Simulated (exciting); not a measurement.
# CdS (Greenockite): the Cd L₃ edge from the Bethe–Salpeter equation, part 2 of 2

How far do the exchange and direct terms reshape the Cd L₃ edge of CdS (Greenockite)?

exciting sodium; X-ray absorption, core-level Bethe-Salpeter equation, exchange and statically screened direct term, Tamm-Dancoff, all-electron LAPW+lo PBE.

So far. Step 6 (Exchange alone): Maxima (height): 13.0 eV (0.91); the curve is highest at the end of the window. The spectrum is that of the independent-particle run within 1 %. Step 7 (Direct term alone): Maxima (height): 3.6 eV (0.85), 10.2 eV (1.00) and 18.8 eV (0.98). The spectrum is that of the singlet run within 1 %.

The database entry behind the starting cell differs from later determinations by our own check (about 0.35 % long), so it need not match the best structure at ambient conditions.

## 9. A changed run

In this try the input is made faulty on purpose, to show what that does.

input.xml reads:

```
<input>
  <title>CdS</title>
  <structure speciespath="." autormt="false" epslat="1.0e-5">
    <crystal>
      <basevect>7.8423634158 0.0000000000 0.0000000000</basevect>
      <basevect>-3.9211817079 6.7916859437 0.0000000000</basevect>
      <basevect>0.0000000000 0.0000000000 12.7310848993</basevect>
    </crystal>
    <species speciesfile="Cd.xml" rmt="2.300">
      <atom coord="0.6666666667 0.3333333333 0.5000000000"/>
      <atom coord="0.3333333333 0.6666666667 0.0000000000"/>
    </species>
    <species speciesfile="S.xml" rmt="2.300">
      <atom coord="0.6666666667 0.3333333333 0.8750000000"/>
      <atom coord="0.3333333333 0.6666666667 0.3750000000"/>
    </species>
  </structure>
  <groundstate do="skip" xctype="GGA_PBE" ngridk="4 4 2" rgkmax="7" gmaxvr="14" nempty="8" swidth="0.001" maxscl="100" epsengy="1e-5"/>
  <xs xstype="BSE" ngridk="4 4 2" ngridq="4 4 2" vkloff="0.097 0.273 0.493" rgkmax="7" nempty="39" gqmax="3" lmaxapwwf="5" lmaxemat="3" broad="0.04594" tevout="true">
    <energywindow intv="126.972 128.589" points="440"/>
    <screening screentype="full" nempty="3"/>
    <BSE xas="true" xasspecies="1" xasatom="1" xasedge="L3" bsetype="singlet" nstlxas="1 35"/>
    <qpointset>
      <qpoint>0 0 0</qpoint>
    </qpointset>
    <plan>
      <doonly task="scrgeneigvec"/>
      <doonly task="scrwritepmat"/>
      <doonly task="screen"/>
      <doonly task="scrcoulint"/>
    </plan>
  </xs>
</input>
```

input.xml for the last start (plan only) reads:

```
  <plan>
    <doonly task="bse"/>
  </plan>
```

The run is started by

```console
> OMP_NUM_THREADS=1 mpirun -n 4 exciting
> OMP_NUM_THREADS=4 exciting
```

Numbers of over 12 decimals in the logs are rounded to 6 here.

What it wrote:

```text
| EXCITING SODIUM started for task scrgeneigvec ( 401)                         =
One-shot GS runs for BSE calculations
One-shot GS runs for k+qmt/2 grids
Info(xsgeneigvec): Generating eigenvectors for Q-point      1
Using screening GS parameters.
Info(xsgeneigvec): Generation of eigenvectors finished
| EXCITING SODIUM started for task scrwritepmat ( 420)                         =
Info(writepmatxs): Momentum matrix elements finished
Info(scrwritepmat): Momentum matrix elements for screening finished
| EXCITING SODIUM started for task screen ( 430)                               =
[...]
Info(setup_bse_block): Setting up RR part of hamiltonian
Info(setup_bse_block): Singlet spin state
Info(bse): Diagonalizing RR Hamiltonian (TDA)
Info(bse): Invoking Lapack routine ZHEEVR
      4480 eigen solutions found in the interval:
         i1=       1 i2=    4480
Info(bse): Writing excition energies and oscillator strengths to text file.
Info(makespectrum_dist): Making spectrum using formula for coupling with time reversed AR basis.
Info(makespectrum_dist): Using formalism for vanishing momentum transfer.
Info(writederived): Writing quantities derived from the macroscopic dielectric function.
Info(bselauncher): Spectrum finished for iqmt=  1
Info(bselauncher): All done for BSE type singlet
```

It took 7.2 min on 4 MPI ranks of Intel Xeon at 2.70GHz, shared host.

The input has a fault: far too few empty states in the screening. The spectrum differs from the singlet run by 13 % r.m.s. The highest maximum lies at 9.9 eV (1.02), against 10.2 eV (1.00). The first bright state moves from 0.39 to -0.68 eV. Too few states underscreen, so the attraction is too strong.

| E (eV) | first run | this run |
| --- | --- | --- |
| -10.0 | 0.02 | 0.03 |
| -9.0 | 0.03 | 0.03 |
| -8.0 | 0.03 | 0.04 |
| -7.0 | 0.04 | 0.04 |
| -6.0 | 0.04 | 0.05 |
| -5.0 | 0.05 | 0.07 |
| -4.0 | 0.07 | 0.09 |
| -3.0 | 0.08 | 0.13 |
| -2.0 | 0.12 | 0.20 |
| -1.0 | 0.18 | 0.34 |
| 0.0 | 0.31 | 0.45 |
| 1.0 | 0.48 | 0.66 |
| 2.0 | 0.66 | 0.85 |
| 3.0 | 0.81 | 0.91 |
| 4.0 | 0.84 | 0.91 |
| 5.0 | 0.82 | 0.91 |
| 6.0 | 0.81 | 0.90 |
| 7.0 | 0.84 | 0.94 |
| 8.0 | 0.91 | 0.97 |
| 9.0 | 0.91 | 0.96 |
| 10.0 | 0.99 | 1.01 |
| 11.0 | 0.95 | 0.91 |
| 12.0 | 0.91 | 0.87 |
| 13.0 | 0.87 | 0.82 |
| 14.0 | 0.82 | 0.77 |
| 15.0 | 0.81 | 0.77 |
| 16.0 | 0.85 | 0.81 |
| 17.0 | 0.91 | 0.85 |
| 18.0 | 0.96 | 0.86 |
| 19.0 | 0.98 | 0.83 |
| 20.0 | 0.93 | 0.75 |

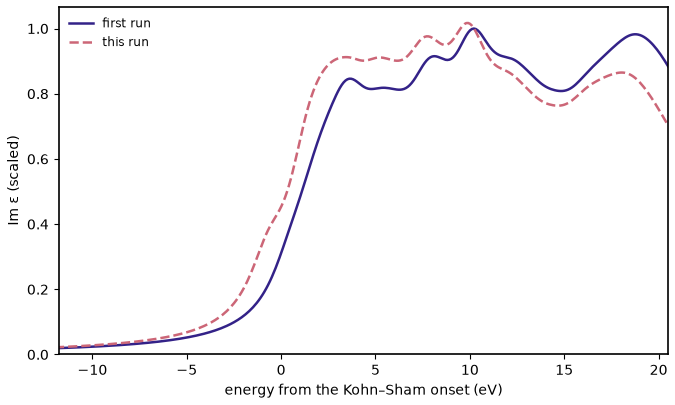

This run beside the first singlet run.

## 10. Coarser mesh

Changed against the first singlet run: k mesh from 4×4×2 to 3×3×1.

input.xml, as its differences from that of step 9:

```diff
@@ -18,5 +18,5 @@
   <groundstate do="skip" xctype="GGA_PBE" ngridk="4 4 2" rgkmax="7" gmaxvr="14" nempty="8" swidth="0.001" maxscl="100" epsengy="1e-5"/>
-  <xs xstype="BSE" ngridk="4 4 2" ngridq="4 4 2" vkloff="0.097 0.273 0.493" rgkmax="7" nempty="39" gqmax="3" lmaxapwwf="5" lmaxemat="3" broad="0.04594" tevout="true">
+  <xs xstype="BSE" ngridk="3 3 1" ngridq="3 3 1" vkloff="0.097 0.273 0.493" rgkmax="7" nempty="39" gqmax="3" lmaxapwwf="5" lmaxemat="3" broad="0.04594" tevout="true">
     <energywindow intv="126.972 128.589" points="440"/>
-    <screening screentype="full" nempty="3"/>
+    <screening screentype="full" nempty="65"/>
     <BSE xas="true" xasspecies="1" xasatom="1" xasedge="L3" bsetype="singlet" nstlxas="1 35"/>
@@ -26,2 +26,4 @@
     <plan>
+      <doonly task="xsgeneigvec"/>
+      <doonly task="writepmatxs"/>
       <doonly task="scrgeneigvec"/>
```

input.xml for the exchange start (cutoff and plan only) reads:

```
  gqmax="2"
  <plan>
    <doonly task="exccoulint"/>
  </plan>
```

input.xml for the last start (plan only) reads:

```
  <plan>
    <doonly task="bse"/>
  </plan>
```

The run is started by

```console
> OMP_NUM_THREADS=1 mpirun -n 4 exciting
> OMP_NUM_THREADS=1 mpirun -n 4 exciting
> OMP_NUM_THREADS=4 exciting
```

What it wrote:

```text
| EXCITING SODIUM started for task xsgeneigvec ( 301)                          =
One-shot GS runs for BSE calculations
One-shot GS runs for k+qmt/2 grids
Info(xsgeneigvec): Generating eigenvectors for Q-point      1
Info(xsgeneigvec): Generation of eigenvectors finished
| EXCITING SODIUM started for task writepmatxs ( 320)                          =
Info(writepmatxs): Momentum matrix elements finished
| EXCITING SODIUM started for task scrgeneigvec ( 401)                         =
One-shot GS runs for BSE calculations
One-shot GS runs for k+qmt/2 grids
[...]
Info(setup_bse_block): Setting up RR part of hamiltonian
Info(setup_bse_block): Singlet spin state
Info(bse): Diagonalizing RR Hamiltonian (TDA)
Info(bse): Invoking Lapack routine ZHEEVR
      1260 eigen solutions found in the interval:
         i1=       1 i2=    1260
Info(bse): Writing excition energies and oscillator strengths to text file.
Info(makespectrum_dist): Making spectrum using formula for coupling with time reversed AR basis.
Info(makespectrum_dist): Using formalism for vanishing momentum transfer.
Info(writederived): Writing quantities derived from the macroscopic dielectric function.
Info(bselauncher): Spectrum finished for iqmt=  1
Info(bselauncher): All done for BSE type singlet
```

Elapsed: 5 min, on 4 MPI ranks.

These settings are cheaper. The spectrum differs from the singlet run by 9 % r.m.s. The highest maximum lies at 8.8 eV (1.07), against 10.2 eV (1.00). The first bright state moves from 0.39 to 0.60 eV. The lowest bare transition of this run lies at 2.05 eV, against 1.12. A coarse mesh samples few band energies, and it inflates the long-range part of the attraction.

| E (eV) | first run | this run |
| --- | --- | --- |
| -9.0 | 0.03 | 0.03 |
| -8.0 | 0.03 | 0.03 |
| -7.0 | 0.04 | 0.04 |
| -6.0 | 0.04 | 0.04 |
| -5.0 | 0.05 | 0.05 |
| -4.0 | 0.07 | 0.07 |
| -3.0 | 0.08 | 0.09 |
| -2.0 | 0.12 | 0.12 |
| -1.0 | 0.18 | 0.19 |
| 0.0 | 0.31 | 0.34 |
| 1.0 | 0.48 | 0.55 |
| 2.0 | 0.66 | 0.69 |
| 3.0 | 0.81 | 0.79 |
| 4.0 | 0.84 | 0.79 |
| 5.0 | 0.82 | 0.74 |
| 6.0 | 0.81 | 0.71 |
| 7.0 | 0.84 | 0.72 |
| 8.0 | 0.91 | 0.93 |
| 9.0 | 0.91 | 1.06 |
| 10.0 | 0.99 | 1.00 |
| 11.0 | 0.95 | 0.97 |
| 12.0 | 0.91 | 0.95 |
| 13.0 | 0.87 | 0.96 |
| 14.0 | 0.82 | 0.97 |
| 15.0 | 0.81 | 0.88 |
| 16.0 | 0.85 | 0.87 |
| 17.0 | 0.91 | 0.85 |
| 18.0 | 0.96 | 0.82 |
| 19.0 | 0.98 | 0.91 |
| 20.0 | 0.93 | 0.93 |

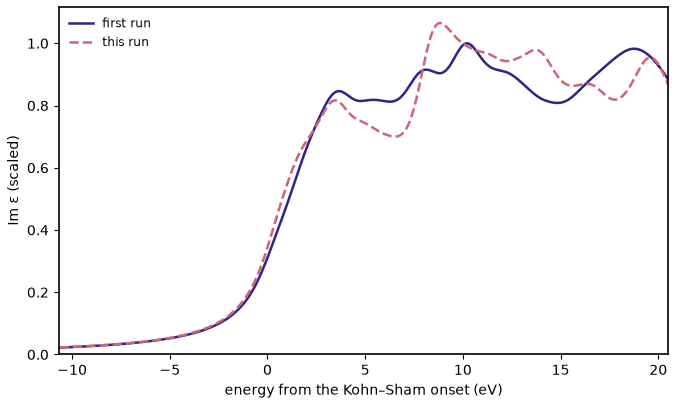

This run beside the first singlet run.

## 11. From independent particles to the full kernel

| level | curve passes 0.15 (eV) | highest maximum (eV) | its height |
| --- | --- | --- | --- |
| IP | 0.6 | 13.0 | 0.91 |
| RPA | 0.6 | 13.0 | 0.91 |
| direct only | -1.4 | 10.2 | 1.00 |
| singlet | -1.4 | 10.2 | 1.00 |

| E (eV) | IP | RPA | direct only | singlet |
| --- | --- | --- | --- | --- |
| -9.0 | 0.02 | 0.02 | 0.03 | 0.03 |
| -8.0 | 0.02 | 0.02 | 0.03 | 0.03 |
| -7.0 | 0.03 | 0.03 | 0.04 | 0.04 |
| -6.0 | 0.03 | 0.03 | 0.04 | 0.04 |
| -5.0 | 0.03 | 0.03 | 0.05 | 0.05 |
| -4.0 | 0.04 | 0.04 | 0.07 | 0.07 |
| -3.0 | 0.05 | 0.05 | 0.08 | 0.08 |
| -2.0 | 0.06 | 0.06 | 0.12 | 0.12 |
| -1.0 | 0.08 | 0.08 | 0.18 | 0.18 |
| 0.0 | 0.12 | 0.12 | 0.31 | 0.31 |
| 1.0 | 0.19 | 0.19 | 0.48 | 0.48 |
| 2.0 | 0.31 | 0.31 | 0.66 | 0.66 |
| 3.0 | 0.46 | 0.46 | 0.81 | 0.81 |
| 4.0 | 0.59 | 0.59 | 0.84 | 0.84 |
| 5.0 | 0.67 | 0.67 | 0.82 | 0.82 |
| 6.0 | 0.69 | 0.69 | 0.81 | 0.81 |
| 7.0 | 0.68 | 0.68 | 0.84 | 0.84 |
| 8.0 | 0.71 | 0.71 | 0.91 | 0.91 |
| 9.0 | 0.78 | 0.78 | 0.91 | 0.91 |
| 10.0 | 0.81 | 0.81 | 0.99 | 0.99 |
| 11.0 | 0.90 | 0.90 | 0.95 | 0.95 |
| 12.0 | 0.89 | 0.89 | 0.91 | 0.91 |
| 13.0 | 0.91 | 0.91 | 0.87 | 0.87 |
| 14.0 | 0.88 | 0.88 | 0.82 | 0.82 |
| 15.0 | 0.84 | 0.84 | 0.81 | 0.81 |
| 16.0 | 0.84 | 0.84 | 0.85 | 0.85 |
| 17.0 | 0.89 | 0.89 | 0.91 | 0.91 |
| 18.0 | 0.98 | 0.98 | 0.96 | 0.96 |
| 19.0 | 1.09 | 1.09 | 0.98 | 0.98 |
| 20.0 | 1.18 | 1.18 | 0.93 | 0.93 |

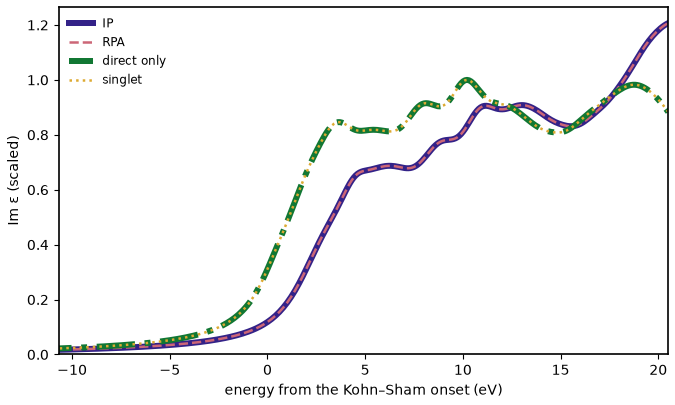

The spectrum at each level.

## 12. Results

- absorber and edge: Cd L₃, atom 1
- surroundings: 4 S at 2.53 Å (tetrahedral, site symmetry 3m)
- first bright state: 0.39 eV from the Kohn–Sham onset, on this mesh
- highest maximum: 10.2 eV
- cost of the BSE run: 19 min on 4 MPI ranks of Intel Xeon at 2.70GHz, shared host; the last task ran on as many threads

**Reading.** Is a core exciton bound? Undecided on this mesh: the first bright state (over 5 % of the brightest) lies at 0.39 eV from the Kohn–Sham onset and at -0.74 eV from the lowest bare transition of its own mesh. Changing the half width (eV) from 1.25 to 0.31 alters the spectrum by 20 % r.m.s. Exchange alone changes the independent-particle spectrum by 0.0 % r.m.s. Leaving exchange out of the full kernel changes the spectrum by 0.0 % r.m.s. Binding energies aren't converged on 32 k points, and fine structure above the first lines is partly noise of the mesh. The kernel cutoff is low for a compact core orbital, so the effect of exchange is a lower bound. The zero comes from the unshifted 4×4×2 ground-state mesh; it is exact only where the band minimum lies on that mesh. The conduction states carry no spin here, so the exchange coupling to the spinor core hole is only partly held. This core level is treated alone, with no coupling to its spin–orbit partner. The Kohn–Sham onset, 3467 eV, is no photon energy (tabulated edge of the element: 3538 eV): the scale needs a rigid shift. No quasiparticle correction widens the gap or stretches the bands. Vibrations and energy-dependent lifetimes are left out. The structure is a published determination, not relaxed.

[Banner, clock and machine lines of the logs are left out without a mark of their own.]

[Logs are printed without paths, hosts, clocks, repeated set-up lines and the standing remarks that a program may print on its own settings, such as how far it seeks lower states.]

[Hosts, paths, dates, database ids (printed as entryN), source tags and the programs' standing remarks are cut or masked in the printed files.]
